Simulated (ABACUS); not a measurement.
Band-structure run of GaSb (part 1 of 2)

- system: GaSb (F-43m, 2 atoms in the cell)
- method: Kohn-Sham DFT of a periodic cell, MS2, SG15 ONCV 1.2 PBE, no spin polarisation (ABACUS 3.10.1)

The structure derives from an entry of the Crystallography Open Database. It belongs to a series of runs on one base structure; here: bands on the converged density.

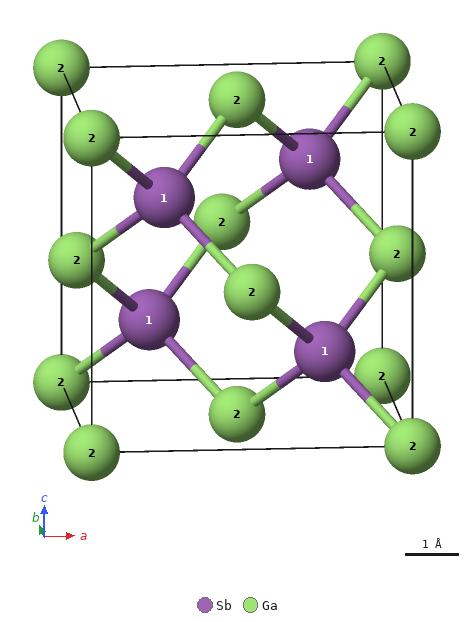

Figure 1. The structure (ball-and-stick view of the cell 4 times as large as that of the calculation, set on its symmetry axes, seen at an oblique angle; atoms are numbered from 1 in the order of the input).

**Input**
```
INPUT_PARAMETERS
suffix              GaSb
calculation         nscf
basis_type          pw
pseudo_dir          ./
symmetry            -1
dft_functional      MGGA_X_MS2+GGA_C_REGTPSS
ecutwfc             94.0
pseudo_rcut         10
nspin               1
nbands              24
ks_solver           dav
smearing_method     fd
smearing_sigma      0.00367493
scf_thr             1e-08
scf_nmax            100
mixing_type         broyden
mixing_beta         0.7
mixing_tau          1
init_chg            file
pw_diag_thr         1e-07
out_band            1
kpar                4
```

**File STRU**
```
ATOMIC_SPECIES
Sb 121.7600 Sb_ONCV_PBE-1.2.upf
Ga 69.7230 Ga_ONCV_PBE-1.2.upf

LATTICE_CONSTANT
1.8897261246

LATTICE_VECTORS
-3.0590000000 0.0000000000 3.0590000000
0.0000000000 3.0590000000 3.0590000000
-3.0590000000 3.0590000000 0.0000000000

ATOMIC_POSITIONS
Direct

Sb
0.0
1
0.2500000000 0.2500000000 0.2500000000 1 1 1

Ga
0.0
1
0.0000000000 0.0000000000 0.0000000000 1 1 1
```

**File KPT**
```
K_POINTS
12
Line
0.00000000 0.00000000 0.00000000 10 // G
0.50000000 0.00000000 0.50000000 10 // X
0.50000000 0.25000000 0.75000000 10 // W
0.37500000 0.37500000 0.75000000 10 // K
0.00000000 0.00000000 0.00000000 10 // G
0.50000000 0.50000000 0.50000000 10 // L
0.62500000 0.25000000 0.62500000 10 // U
0.50000000 0.25000000 0.75000000 10 // W
0.50000000 0.50000000 0.50000000 10 // L
0.37500000 0.37500000 0.75000000 1 // K
0.62500000 0.25000000 0.62500000 10 // U
0.50000000 0.00000000 0.50000000 1 // X
```

Launch command:
```bash
OMP_NUM_THREADS=1 mpirun -np 4 abacus > log
```

**What the program printed**
```
ABACUS v3.10.1

               Atomic-orbital Based Ab-initio Computation at UStc

 ------------------------------------------------------------------------------------

 READING GENERAL INFORMATION
                           global_out_dir = OUT.GaSb/
                           global_in_card = INPUT
                               pseudo_dir = ./
                              orbital_dir =
                                    DSIZE = 4
                                    GSIZE = 1

 READING UNITCELL INFORMATION
                                    ntype = 2
                  lattice constant (Bohr) = 1.88973
              lattice constant (Angstrom) = 1

 READING ATOM TYPE 1
                               atom label = Sb
                      L=0, number of zeta = 1
                      L=1, number of zeta = 1
                      L=2, number of zeta = 1
             number of atom for this type = 1

 READING ATOM TYPE 2
                               atom label = Ga
                      L=0, number of zeta = 1
                      L=1, number of zeta = 1
                      L=2, number of zeta = 1
             number of atom for this type = 1

                        TOTAL ATOM NUMBER = 2
DIRECT COORDINATES
    atom                   x                   y                   z     mag                  vx                  vy                  vz
taud_Sb1            0.2500000000        0.2500000000        0.2500000000  0.0000        0.0000000000        0.0000000000        0.0000000000
taud_Ga1            0.0000000000        0.0000000000        0.0000000000  0.0000        0.0000000000        0.0000000000        0.0000000000

                          Volume (Bohr^3) = 386.336
                             Volume (A^3) = 57.249

 Lattice vectors: (Cartesian coordinate: in unit of a_0)
               -3.059                  +0              +3.059
                   +0              +3.059              +3.059
               -3.059              +3.059                  +0
 Reciprocal vectors: (Cartesian coordinate: in unit of 2 pi/a_0)
            -0.163452           -0.163452           +0.163452
            +0.163452           +0.163452           +0.163452
            -0.163452           +0.163452           -0.163452
 The esolver type has been set to : ksdft_pw

                PAO radial cut off (Bohr) = 10

 Read in pseudopotential file is Sb_ONCV_PBE-1.2.upf
                     pseudopotential type = NC
          exchange-correlation functional = PBE
                 nonlocal core correction = 0
                        valence electrons = 15
                                     lmax = 2
                           number of zeta = 0
                     number of projectors = 6
                           L of projector = 0
                           L of projector = 0
                           L of projector = 1
                           L of projector = 1
                           L of projector = 2
                           L of projector = 2
 XC functional updated to : MGGA_X_MS2+GGA_C_REGTPSS
          exchange-correlation functional = MGGA_X_MS2+GGA_C_REGTPSS
                PAO radial cut off (Bohr) = 10

 Read in pseudopotential file is Ga_ONCV_PBE-1.2.upf
                     pseudopotential type = NC
          exchange-correlation functional = PBE
                 nonlocal core correction = 0
                        valence electrons = 13
                                     lmax = 2
                           number of zeta = 0
                     number of projectors = 6
                           L of projector = 0
                           L of projector = 0
                           L of projector = 1
                           L of projector = 1
                           L of projector = 2
                           L of projector = 2
 XC functional updated to : MGGA_X_MS2+GGA_C_REGTPSS
          exchange-correlation functional = MGGA_X_MS2+GGA_C_REGTPSS
     initial pseudo atomic orbital number = 0

 SETUP THE ELECTRONS NUMBER
            electron number of element Sb = 15
      total electron number of element Sb = 15
            electron number of element Ga = 13
      total electron number of element Ga = 13
            AUTOSET number of electrons:  = 28
                           occupied bands = 14
                                   NBANDS = 24
                                   NLOCAL = 18

%%%%%%%%%%%%%%%%%%%%%%%%%%%%%%%%%%%%%%%%%%%%%%%%%%%%%%%%%%%%%%%%%%%%%%%%%%%%%%%%%%%%%%%%%%%%%%%%%%%%%%%%%%
 Warning: the number of valence electrons in pseudopotential > 5 for Sb: [Kr] 4d10 5s2 5p3
 Warning: the number of valence electrons in pseudopotential > 3 for Ga: [Ar] 3d10 4s2 4p1
 Pseudopotentials with additional electrons can yield (more) accurate outcomes, but may be less efficient.
 If you're confident that your chosen pseudopotential is appropriate, you can safely ignore this warning.
%%%%%%%%%%%%%%%%%%%%%%%%%%%%%%%%%%%%%%%%%%%%%%%%%%%%%%%%%%%%%%%%%%%%%%%%%%%%%%%%%%%%%%%%%%%%%%%%%%%%%%%%%%

 SETUP THE PLANE WAVE BASIS
 energy cutoff for charge/potential (unit:Ry) = 376
            fft grid for charge/potential = [ 54, 54, 54 ]
                        fft grid division = [ 1, 1, 1 ]
        big fft grid for charge/potential = [ 54, 54, 54 ]
                                     nbxx = 157464
                                     nrxx = 157464

 SETUP PLANE WAVES FOR CHARGE/POTENTIAL
                    number of plane waves = 47591
                         number of sticks = 1735

 PARALLEL PW FOR CHARGE/POTENTIAL
     PROC   COLUMNS(POT)             PW
        1           1735          47591
 --------------- sum -------------------
        1           1735          47591
                            number of |g| = 427
                                  max |g| = 33.9835
                                  min |g| = 0

----------- Double Check Mixing Parameters Begin ------------
mixing_type: broyden
mixing_beta: 0.7
mixing_gg0: 1
mixing_gg0_min: 0.1
mixing_ndim: 8
----------- Double Check Mixing Parameters End ------------

 SETUP K-POINTS
                                    nspin = 1
                                   nkstot = 102
K-POINTS DIRECT COORDINATES
 KPOINTS    DIRECT_X    DIRECT_Y    DIRECT_Z  WEIGHT
       1  0.00000000  0.00000000  0.00000000  1.0000
       2  0.05000000  0.00000000  0.05000000  1.0000
       3  0.10000000  0.00000000  0.10000000  1.0000
       4  0.15000000  0.00000000  0.15000000  1.0000
       5  0.20000000  0.00000000  0.20000000  1.0000
       6  0.25000000  0.00000000  0.25000000  1.0000
       7  0.30000000  0.00000000  0.30000000  1.0000
       8  0.35000000  0.00000000  0.35000000  1.0000
       9  0.40000000  0.00000000  0.40000000  1.0000
      10  0.45000000  0.00000000  0.45000000  1.0000
      11  0.50000000  0.00000000  0.50000000  1.0000
      12  0.50000000  0.02500000  0.52500000  1.0000
      13  0.50000000  0.05000000  0.55000000  1.0000
      14  0.50000000  0.07500000  0.57500000  1.0000
      15  0.50000000  0.10000000  0.60000000  1.0000
      16  0.50000000  0.12500000  0.62500000  1.0000
      17  0.50000000  0.15000000  0.65000000  1.0000
      18  0.50000000  0.17500000  0.67500000  1.0000
      19  0.50000000  0.20000000  0.70000000  1.0000
      20  0.50000000  0.22500000  0.72500000  1.0000
      21  0.50000000  0.25000000  0.75000000  1.0000
      22  0.48750000  0.26250000  0.75000000  1.0000
      23  0.47500000  0.27500000  0.75000000  1.0000
      24  0.46250000  0.28750000  0.75000000  1.0000
      25  0.45000000  0.30000000  0.75000000  1.0000
      26  0.43750000  0.31250000  0.75000000  1.0000
      27  0.42500000  0.32500000  0.75000000  1.0000
      28  0.41250000  0.33750000  0.75000000  1.0000
      29  0.40000000  0.35000000  0.75000000  1.0000
      30  0.38750000  0.36250000  0.75000000  1.0000
[... 72 further k points ...]

           k-point number in this process = 26
       minimum distributed K point number = 25

[... K-POINTS CARTESIAN COORDINATES: 26 rows ...]

[... K-POINTS DIRECT COORDINATES: 26 rows ...]

 SETUP PLANE WAVES FOR WAVE FUNCTIONS
     energy cutoff for wavefunc (unit:Ry) = 94
              fft grid for wave functions = [ 54, 54, 54 ]
                    number of plane waves = 7119
                         number of sticks = 499

 PARALLEL PW FOR WAVE FUNCTIONS
     PROC   COLUMNS(POT)             PW
        1            499           7119
 --------------- sum -------------------
        1            499           7119

 SETUP NONLOCAL PSEUDOPOTENTIALS IN PLANE WAVE BASIS
 Sb non-local projectors:
 projector 1 L=0
 projector 2 L=0
 projector 3 L=1
 projector 4 L=1
 projector 5 L=2
 projector 6 L=2
 Ga non-local projectors:
 projector 1 L=0
 projector 2 L=0
 projector 3 L=1
 projector 4 L=1
 projector 5 L=2
 projector 6 L=2
      TOTAL NUMBER OF NONLOCAL PROJECTORS = 36

 Init Non-Local PseudoPotential table :
 Init Non-Local-Pseudopotential done.

                                     npwx = 5982

 -------------------------------------------
 NONSELF-CONSISTENT
 -------------------------------------------
                                 init_chg = file
 try to read charge from file
 Read in the charge density: OUT.GaSb//GaSb-CHARGE-DENSITY.restart
 try to read kinetic energy density from file
 Read in the kinetic energy density: OUT.GaSb//GaSb-TAU-DENSITY.restart

 PW ALGORITHM --------------- ION=   1  ELEC=   1--------------------------------

 k(1/102) Iter steps (avg)=12 threshold=1e-07
 k(2/102) Iter steps (avg)=12 threshold=1e-07
 k(3/102) Iter steps (avg)=13 threshold=1e-07

 k(4/102) Iter steps (avg)=13 threshold=1e-07
 k(5/102) Iter steps (avg)=12 threshold=1e-07
```
